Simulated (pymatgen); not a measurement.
# What a change of the lattice constants does to the lines of CsHg

CsHg in the triclinic space group P1̄, a = 7.259 Å, b = 7.602 Å, c = 7.690 Å, α = 107.8°, β = 103.6° and γ = 91.7° (computed by DFT). Kinematic patterns for Cu Kα radiation (1.5418 Å), computed for this cell and for copies with all axes scaled by −2.0 % and +0.5 %.

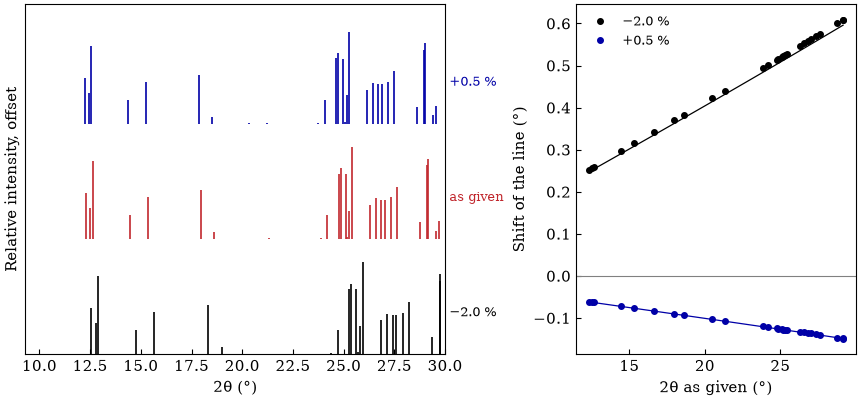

When every axis shrinks by 2.0 %, (010) at 12.30° moves by 0.25° and (022̄) at 29.15° by 0.61°. Differentiating Bragg's law gives Δ(2θ) = −2 tan θ · Δd/d (the curves on the right), so the same strain shifts lines at high angles most. That's why lattice constants are best taken from them. Whether CsHg takes this structure at room conditions isn't tested here.

Measured cost of the runs behind these results (pymatgen, X-ray powder pattern, CsHg): 3 runs, 1.5 s each, on 1 thread of Arm Neoverse V1, shared host.
